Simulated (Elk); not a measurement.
# Electronic structure of magnetic LaCrAsO

Wanted: the exchange-split electronic structure of LaCrAsO.

Program: Elk 11.2.3 (patched build). Level of theory: PBE; all-electron APW+lo, Dirac cores, scalar-relativistic bands. Results are calculated unless marked as measured.

## (1) Starting point

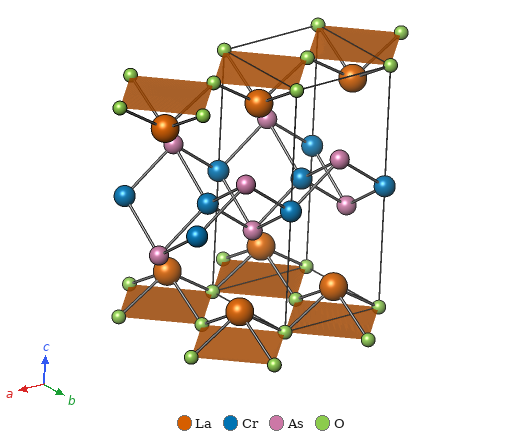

The cell as given, from a free direction (lanthanum orange, chromium blue, arsenic pink, oxygen green). 2×1×1 cells are drawn. Some periodic images of atoms are drawn too.

## (2) Ground-state run

Bands and densities of states are read from a converged potential, so the magnetic state comes first.

This is the lowest of the starts that converged (antiferro +-).

The last three numbers of an atom's line are a seed field in its sphere. It points against the wanted moment and shrinks by the factor reducebf each loop.

elk.in reads:

```
tasks
  0

xctype
  20

rgkmax
  7.0

nempty
  8

swidth
  0.003675

reducebf
  0.5

epsengy
  1e-05

maxscl
  100

lmaxi
  3

spinpol
  .true.

sppath
  './'

avec
  7.63676121484 0.00000000000 0.00000000000
  0.00000000000 7.63676121484 0.00000000000
  0.00000000000 0.00000000000 16.98164587372

atoms
  4
  'La.in'
  2
  0.5000000000 0.0000000000 0.1365000000   0.000000 0.000000 0.000000
  0.0000000000 0.5000000000 0.8635000000   0.000000 0.000000 0.000000
  'Cr.in'
  2
  0.0000000000 0.0000000000 0.5000000000   0.000000 0.000000 -0.125000
  0.5000000000 0.5000000000 0.5000000000   0.000000 0.000000 0.125000
  'As.in'
  2
  0.5000000000 0.0000000000 0.6625000000   0.000000 0.000000 0.000000
  0.0000000000 0.5000000000 0.3375000000   0.000000 0.000000 0.000000
  'O.in'
  2
  0.0000000000 0.0000000000 0.0000000000   0.000000 0.000000 0.000000
  0.5000000000 0.5000000000 0.0000000000   0.000000 0.000000 0.000000

ngridk
  8 8 4
```

The run is started by

```bash
OMP_NUM_THREADS=4 elk
```

Numbers of over 12 decimals in the logs are rounded to 6 here.

What it wrote:

```text
Warning(init1): few empty states an atom for a second variation :    8.000000000
 they are its basis, with spin, DFT+U, afieldc (12 by default), in Hartree-Fock and RDMFT; 30 and more for pressures
Warning(gndstate): core states of species 1 leak from the muffin-tin :   0.4094139146E-03
Warning(gndstate): core states of species 3 leak from the muffin-tin :   0.2200651082E-03

--- INFO.OUT ---
┌─────────────────────────┐
│ Elk code version 11.2.3 │
└─────────────────────────┘

All units are atomic (Hartree, Bohr, etc.)

┌─────────────────────────────────────────────────┐
│ Ground-state run starting from atomic densities │
└─────────────────────────────────────────────────┘

Lattice vectors :
   7.636761215       0.000000000       0.000000000
   0.000000000       7.636761215       0.000000000
   0.000000000       0.000000000       16.98164587

Species : 1 (La)
 parameters loaded from : La.in
 name : lanthanum
 nuclear charge    :   -57.00000000
 electronic charge :    57.00000000
 atomic mass :    253209.2366
 muffin-tin radius :    2.688543336
 number of radial points in muffin-tin :   1393
 inner part over the whole radius :   0.9924899435E-02
 number on inner part of muffin-tin    :    995
 approximate nuclear radius :   0.9226798129E-04
 number of mesh points to nuclear radius :    506
 atomic positions (lattice), magnetic fields (Cartesian) :
  1 :   0.25000000  0.25000000  0.13650000    0.00000000  0.00000000  0.00000000
  2 :  -0.25000000 -0.25000000 -0.13650000    0.00000000  0.00000000  0.00000000

Species : 2 (Cr)
 parameters loaded from : Cr.in
 name : chromium
 nuclear charge    :   -24.00000000
 electronic charge :    24.00000000
 atomic mass :    94783.09202
 muffin-tin radius :    2.330576736
 number of radial points in muffin-tin :    993
 inner part over the whole radius :   0.9943926300E-02
 number on inner part of muffin-tin    :    699
 approximate nuclear radius :   0.6987106690E-04
 number of mesh points to nuclear radius :    329
 atomic positions (lattice), magnetic fields (Cartesian) :
  1 :  -0.25000000  0.25000000  0.50000000    0.00000000  0.00000000 -0.12500000
  2 :   0.25000000 -0.25000000  0.50000000    0.00000000  0.00000000  0.12500000

Species : 3 (As)
 parameters loaded from : As.in
 name : arsenic
 nuclear charge    :   -33.00000000
 electronic charge :    33.00000000
 atomic mass :    136573.7220
 muffin-tin radius :    2.330576736
 number of radial points in muffin-tin :    993
 inner part over the whole radius :   0.9947309502E-02
 number on inner part of muffin-tin    :    702
 approximate nuclear radius :   0.7712558785E-04
 number of mesh points to nuclear radius :    342
 atomic positions (lattice), magnetic fields (Cartesian) :
  1 :   0.25000000  0.25000000 -0.33750000    0.00000000  0.00000000  0.00000000
  2 :  -0.25000000 -0.25000000  0.33750000    0.00000000  0.00000000  0.00000000

Species : 4 (O)
 parameters loaded from : O.in
 name : oxygen
 nuclear charge    :   -8.000000000
 electronic charge :    8.000000000
 atomic mass :    29165.12205
 muffin-tin radius :    1.728349288
 number of radial points in muffin-tin :    593
 inner part over the whole radius :   0.9838150659E-02
 number on inner part of muffin-tin    :    407
 approximate nuclear radius :   0.5115538663E-04
 number of mesh points to nuclear radius :    173
 atomic positions (lattice), magnetic fields (Cartesian) :
  1 :  -0.25000000  0.25000000  0.00000000    0.00000000  0.00000000  0.00000000
  2 :   0.25000000 -0.25000000  0.00000000    0.00000000  0.00000000  0.00000000

Total number of atoms per unit cell :    8
Total muffin-tin volume :    418.1575368
 ratio of muffin-tin to unit cell volume :   0.4222228434

Spin treatment :
 spin-polarised
 global magnetic field (Cartesian) :    0.000000000       0.000000000       0.000000000
 collinear magnetisation in z-direction

Number of Bravais lattice symmetries :   16
Number of crystal symmetries         :   16
Crystal has inversion symmetry
Real symmetric eigensolver will be used

k-point grid :      8     8     4
k-point offset :    0.000000000       0.000000000       0.000000000
k-point set is reduced with full crystal symmetry group
Total number of k-points :       45

Muffin-tin radius times maximum |G+k| :    7.000000000
 using average radius
Maximum |G+k| for APW functions       :    3.084364157
Maximum (1/2)|G+k|²                   :    4.756651128
Maximum |G| for potential and density :    12.00000000
Constant for pseudocharge density :    8
 order of it for each species :   15  15  15  15
 order of it for pair densities of each species (exact exchange by exxq0 0: 15) :   14  10  10   4
Radial integration step length :    1

G-vector grid sizes :     30    30    70
Number of G-vectors :    28993

Maximum angular momentum used for
 APW functions            :    8
 outer part of muffin-tin :    6
 inner part of muffin-tin :    3

Number of empty states         :     64
Total number of valence states :    222
Total number of core states    :    152

Third-order local-orbitals added for an l without core states : T
Total number of local-orbitals :    128

Exchange-correlation functional :     20     0     0
 Perdew-Burke-Ernzerhof, Phys. Rev. Lett. 77, 3865 (1996)
 gradient requirement :    1
 generalised gradient approximation (GGA)

Smearing type :    3
 Fermi-Dirac
Smearing width :   0.3675000000E-02
Effective electronic temperature (K) :    1160.473216

Mixing type :    3
 Broyden mixing, J. Phys. A: Math. Gen. 17, L317 (1984)

Kohn-Sham potential initialised from atomic data

┌──────────────────────────────┐
│ Self-consistent loop started │
└──────────────────────────────┘

┌─────────────────┐
│ Loop number : 1 │
└─────────────────┘

Energies :
 Fermi                       :     0.238508
 sum of occupied eigenvalues :     -14413.992493459
 electron kinetic            :      25077.934258544
 core electron kinetic       :      24383.488537912
 Coulomb                     :     -48157.202498307
 Coulomb potential           :     -38573.388035147
 nuclear-nuclear             :     -2521.1850750183
 electron-nuclear            :     -52750.790653513
 Hartree                     :      7114.7732302248
 Madelung                    :     -28870.508480733
 xc potential                :     -918.43047322401
 xc effective B-field        :    -0.72847622365726E-01
 external B-field            :      0.000000
 exchange                    :     -677.69765276208
 correlation                 :     -12.240044039631
 electron entropic           :    -0.61285775841752E-02
 total energy                :     -23769.212065142
 (external B-field energy excluded from total)

Density of states at Fermi energy :    139.1672707
 (states/Hartree/unit cell)

Estimated indirect band gap :   0.2842347067E-03
 from k-point 27 to k-point 2
Estimated direct band gap   :   0.4361179557E-02
 at k-point 32

Charges :
 core                        :    152.0000000
 valence                     :    92.00000000
 interstitial                :    13.02109833
 muffin-tins (core leakage)
  species : 1 (La)
   atom 1                    :    54.61335547     (  0.4144988488E-03)
   atom 2                    :    54.61335547     (  0.4144988488E-03)
  species : 2 (Cr)
   atom 1                    :    21.05775726     ( -0.2217796755E-06)
   atom 2                    :    21.05775726     ( -0.2217796755E-06)
  species : 3 (As)
   atom 1                    :    31.66961480     (  0.2231336409E-03)
   atom 2                    :    31.66961480     (  0.2231336409E-03)
  species : 4 (O)
   atom 1                    :    8.148723307     ( -0.2562366390E-06)
   atom 2                    :    8.148723307     ( -0.2562366390E-06)
 total in muffin-tins        :    230.9789017
 total calculated charge     :    243.9967393
 total charge                :    244.0000000
 error                       :   0.3260695895E-02

Moments :
 interstitial                :  -0.5577391197E-17
 muffin-tins
  species : 1 (La)
   atom 1                    :  -0.6469094779E-20
   atom 2                    :   0.6469094779E-20
  species : 2 (Cr)
   atom 1                    :    1.311940631
   atom 2                    :   -1.311940631
  species : 3 (As)
   atom 1                    :  -0.6595905456E-19
   atom 2                    :   0.6595905456E-19
  species : 4 (O)
   atom 1                    :  -0.5570069261E-02
   atom 2                    :   0.5570069261E-02
 total in muffin-tins        :  -0.8673617380E-18
 total moment                :  -0.6444752935E-17

[... earlier loops left out ...]

┌──────────────────┐
│ Loop number : 27 │
└──────────────────┘

Energies :
 Fermi                       :     0.303830
 sum of occupied eigenvalues :     -14382.898459552
 electron kinetic            :      25087.901249398
 core electron kinetic       :      24381.293221723
 Coulomb                     :     -48167.019261364
 Coulomb potential           :     -38570.325701965
 nuclear-nuclear             :     -2521.1850750183
 electron-nuclear            :     -52773.553033157
 Hartree                     :      7127.7188468116
 Madelung                    :     -28881.856410382
 xc potential                :     -900.23520864591
 xc effective B-field        :    -0.238798
 external B-field            :      0.000000
 exchange                    :     -678.78855338707
 correlation                 :     -12.235281489802
 electron entropic           :    -0.45451977505596E-02
 total energy                :     -23770.146392041
 (external B-field energy excluded from total)

Density of states at Fermi energy :    104.6055838
 (states/Hartree/unit cell)

Estimated indirect band gap :   0.2101983503E-02
 from k-point 40 to k-point 19
Estimated direct band gap   :   0.3588531267E-02
 at k-point 34

Charges :
 core                        :    152.0000000
 valence                     :    92.00000000
 interstitial                :    12.05702345
 muffin-tins (core leakage)
  species : 1 (La)
   atom 1                    :    54.42499965     (  0.4094139146E-03)
   atom 2                    :    54.42499965     (  0.4094139146E-03)
  species : 2 (Cr)
   atom 1                    :    22.56115189     ( -0.2217819137E-06)
   atom 2                    :    22.56115189     ( -0.2217819137E-06)
  species : 3 (As)
   atom 1                    :    31.45193477     (  0.2200651082E-03)
   atom 2                    :    31.45193477     (  0.2200651082E-03)
  species : 4 (O)
   atom 1                    :    7.533401968     ( -0.2552653413E-06)
   atom 2                    :    7.533401968     ( -0.2552653413E-06)
 total in muffin-tins        :    231.9429766
 total calculated charge     :    243.9969743
 total charge                :    244.0000000
 error                       :   0.3025744385E-02

Moments :
 interstitial                :   0.1443563075E-16
 muffin-tins
  species : 1 (La)
   atom 1                    :   0.2182187770E-19
   atom 2                    :  -0.2182187770E-19
  species : 2 (Cr)
   atom 1                    :    2.498833742
   atom 2                    :   -2.498833742
  species : 3 (As)
   atom 1                    :  -0.5113704406E-19
   atom 2                    :   0.5113704406E-19
  species : 4 (O)
   atom 1                    :  -0.7043373059E-02
   atom 2                    :   0.7043373059E-02
 total in muffin-tins        :   0.4423544864E-15
 total moment                :   0.4567901171E-15

┌──────────────────────────────┐
│ Self-consistent loop stopped │
└──────────────────────────────┘

Warning : core states of species 1 leak from the muffin-tin :   0.4094139146E-03

Warning : core states of species 3 leak from the muffin-tin :   0.2200651082E-03

Wrote STATE.OUT
```

Wall time 16 min (4 threads of Arm Neoverse V1, shared host); peak memory 0.84 GiB.

Spin moment in the muffin-tin sphere by atom:

```tsv
atom	spin moment in the muffin-tin sphere (μB)
La1	0.00
La2	0.00
Cr3	2.50
Cr4	-2.50
As5	0.00
As6	0.00
O7	-0.01
O8	0.01
```

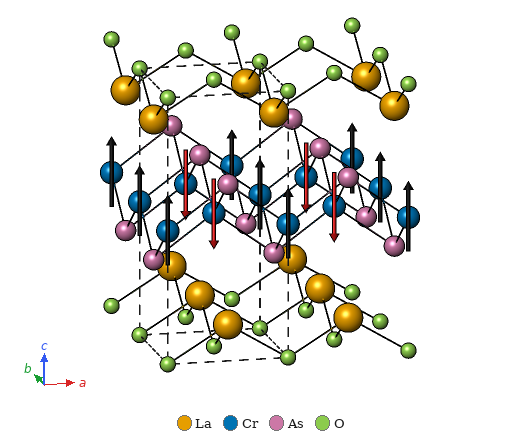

Spin moment in the muffin-tin sphere as arrows, the longest 2.50 μB. Up and down stand for the sign. Arrows give size and sign along the axis of quantisation, drawn up and down the page. The two directions have two colours. 2×2×1 cells are drawn. Some periodic images of atoms are drawn too.

Read from the output:

```yaml
density_of_states_at_the_fermi_level: 3.844 states/eV/cell
moment_between_the_spheres: 0 μB
magnetization: 0 μB
final_state: antiferromagnetic
```

## (3) Bands and density of states

The potential is kept. Point names follow a standard table for this cell's lattice and can differ from other conventions. The density of states is interpolated from the levels on the mesh (so its value at the Fermi level can differ from the smeared one of the ground-state run), and the bands are solved anew along a path of special points.

Edit elk.in of step 2 so:

```diff
@@ -1,3 +1,5 @@
 tasks
-  0
+  10
+  20
+  15
 
@@ -46,4 +48,4 @@
   2
-  0.0000000000 0.0000000000 0.5000000000   0.000000 0.000000 -0.125000
-  0.5000000000 0.5000000000 0.5000000000   0.000000 0.000000 0.125000
+  0.0000000000 0.0000000000 0.5000000000   0.000000 0.000000 -0.000125
+  0.5000000000 0.5000000000 0.5000000000   0.000000 0.000000 0.000125
   'As.in'
@@ -59 +61,15 @@
   8 8 4
+
+wplot
+  300 60 1
+  -0.35000 0.25000
+
+plot1d
+  7 84
+  0.00000000 0.00000000 0.00000000
+  0.00000000 0.50000000 0.00000000
+  0.50000000 0.50000000 0.00000000
+  0.00000000 0.00000000 0.00000000
+  0.00000000 0.00000000 0.50000000
+  0.00000000 0.50000000 0.50000000
+  0.50000000 0.50000000 0.50000000
```

The run is started by

```bash
OMP_NUM_THREADS=4 elk
```

What it wrote:

```text
┌─────────────────────────────────┐
│ Elk code version 11.2.3 started │
└─────────────────────────────────┘

Info(readinput): the functional depends on the density's gradient
 muffin-tin radial points multiplied by    2.00000
 (not where nrmtscf is given)

┌───────────────────┐
│ Current task : 10 │
└───────────────────┘
Info(checkmt): changed muffin-tin radius of species 1 (La) from   2.8000 to   2.6885
Info(checkmt): changed muffin-tin radius of species 2 (Cr) from   2.4000 to   2.3306
Info(checkmt): changed muffin-tin radius of species 3 (As) from   2.4000 to   2.3306
Info(checkmt): changed muffin-tin radius of species 4 (O) from   1.8000 to   1.7283

Info(findsymcrys): atomic basis shift (lattice) :
  0.7500000000      0.2500000000       0.000000000
See GEOMETRY.OUT for new atomic positions

Info(writedos):
 Total density of states written to TDOS.OUT

 Partial density of states written to PDOS_Sss_Aaaaa.OUT
 for all species and atoms

 Spin-quantisation axis :    0.000000000       0.000000000       1.000000000

 Eigenvalues of a random matrix symmetrised with the site
 symmetries in the Yₗₘ basis written to ELMIREP.OUT for all
 species and atoms. Degenerate eigenvalues correspond to
 irreducible representations of each site symmetry group

 Interstitial density of states written to IDOS.OUT

 Fermi energy is at zero in plots

 DOS units are states/Hartree/unit cell

┌───────────────────┐
│ Current task : 20 │
└───────────────────┘

Info(bandstr):
 Band structure plot written to BAND.OUT

 Fermi energy is at zero in plot

 Vertex location lines written to BANDLINES.OUT

┌───────────────────┐
│ Current task : 15 │
└───────────────────┘

Warning(init1): few empty states an atom for a second variation :    8.000000000
 they are its basis, with spin, DFT+U, afieldc (12 by default), in Hartree-Fock and RDMFT; 30 and more for pressures

Info(writelsj):
 muffin-tin L, S and J expectation values written to LSJ.OUT

┌──────────────────┐
│ Elk code stopped │
└──────────────────┘
```

Elapsed: 3.8 min, on 4 threads; peak memory 1.1 GiB.

Electronic bands along the path, in eV, zero at the Fermi level; # counts the bands kept:

```tsv
point	up #14	up #15	up #16	up #17	down #14	down #15	down #16	down #17
Γ	-1.04	0.56	0.80	0.80	-1.04	0.56	0.80	0.80
X	-0.69	-0.64	-0.27	-0.20	-0.69	-0.64	-0.27	-0.20
M	-1.49	-1.48	-1.01	-0.74	-1.49	-1.49	-1.01	-0.74
Γ	-1.04	0.56	0.80	0.80	-1.04	0.56	0.80	0.80
Z	-0.88	0.09	0.79	0.79	-0.88	0.09	0.79	0.79
R	-0.73	-0.66	-0.23	-0.14	-0.73	-0.66	-0.23	-0.14
A	-1.51	-1.51	-1.01	-0.74	-1.51	-1.51	-1.01	-0.74
```

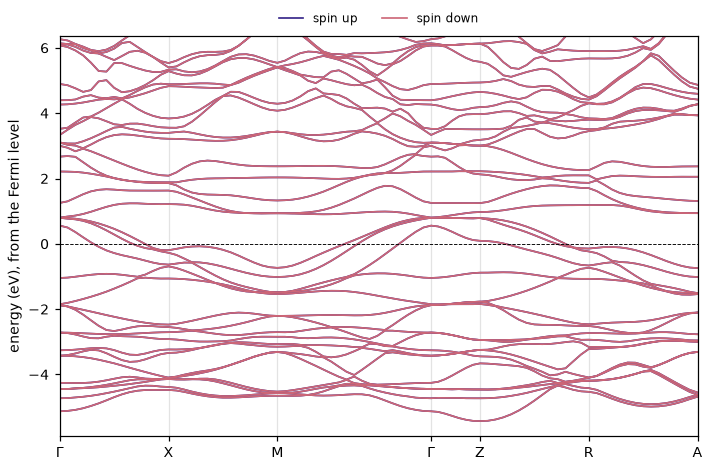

Electronic bands along the path; the two colours are the two spins.

The density of states has structure finer than the step of the table below, so its rows give means over 1 eV, whole bins alone (the curve runs from -9.52 to 6.75 eV). Peaks (eV: height): up = down -4.2: 7.15, -3.2: 4.67, -2.8: 7.34, 2.1: 5.38; La1 d up 3.3: 0.572, 4.6: 0.593, 5.6: 0.707, 6.0: 0.765; La1 d down 3.3: 0.571, 4.6: 0.593, 5.6: 0.706, 6.0: 0.765; Cr3 d up -2.8: 1.56, -1.4: 1.90, -1.0: 2.57, -0.5: 1.22; Cr3 d down 1.0: 2.62, 1.6: 1.66, 2.1: 2.49, 2.4: 2.24.

The density of states by energy, zero at the Fermi level; means over each step; 7 of 9 lines; values in states/eV/cell:

```tsv
energy (eV)	up = down	La1 d up	La1 d down	Cr3 d up	Cr3 d down	As5 p up	As5 p down
-6	0	0	0	0	0	0	0
-5	1.56	0.0476	0.0480	0.0275	0.0151	0.0792	0.0789
-4	4.52	0.157	0.157	0.154	0.0524	0.192	0.192
-3	4.57	0.0490	0.0489	0.657	0.129	0.409	0.409
-2	1.59	0.00598	0.00598	0.363	0.124	0.204	0.204
-1	2.78	0.0134	0.0134	1.55	0.302	0.0761	0.0760
0	1.75	0.0116	0.0116	0.823	0.287	0.0736	0.0736
1	1.95	0.0244	0.0244	0.299	1.03	0.0281	0.0281
2	2.99	0.0846	0.0846	0.334	1.45	0.0756	0.0756
3	1.51	0.182	0.182	0.0770	0.298	0.0309	0.0309
4	3.16	0.512	0.512	0.0883	0.305	0.0505	0.0505
5	3.21	0.525	0.525	0.0818	0.201	0.0875	0.0874
6	2.87	0.491	0.490	0.0505	0.110	0.0739	0.0740
```

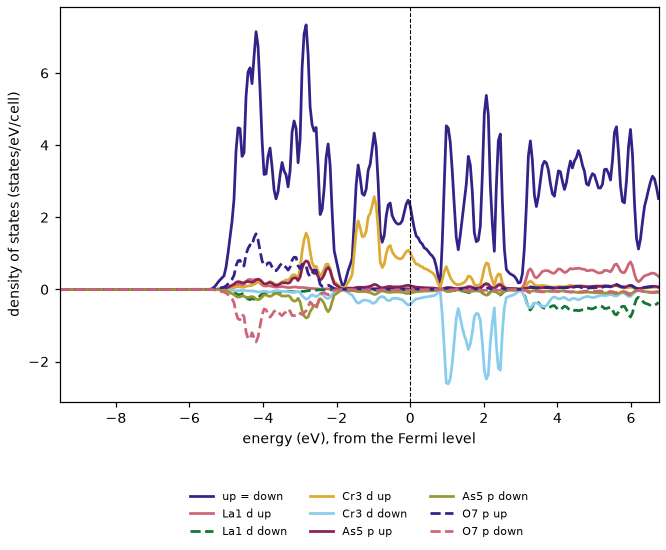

Density of states, plotted against energy. Down spins are drawn negative.

## (4) Outcome

- state: antiferromagnetic
- largest moment: 2.50 μB

In words: Right at the Fermi level (the table gives means over its steps) the density of states is 2.3 states/eV a cell for spin up and 2.3 for spin down. Within the window shown, the centres of the Cr3 d states of the two spins lie 2.2 eV apart, a rough measure of the splitting of the spins. The state is the lowest of the starts that converged. These are Kohn–Sham levels without spin–orbit coupling. With a GGA and lmaxo under 10 this build's totals carry angular errors that reach some ten meV an atom in oxides, so smaller differences are in doubt.

[Logs and program files are shortened in this print: banners, set-up blocks, solver, clock and traceback lines can be left out without a mark of their own.]

[Logs are printed without paths, hosts, clocks, repeated set-up lines and the standing remarks that a program may print on its own settings, such as how far it seeks lower states.]

[Hosts, paths, dates, database ids (printed as entryN), source tags and the programs' standing remarks are cut or masked in the printed files.]

[Where a cell is said to come from a database of computed structures, the database is the Materials Project.]
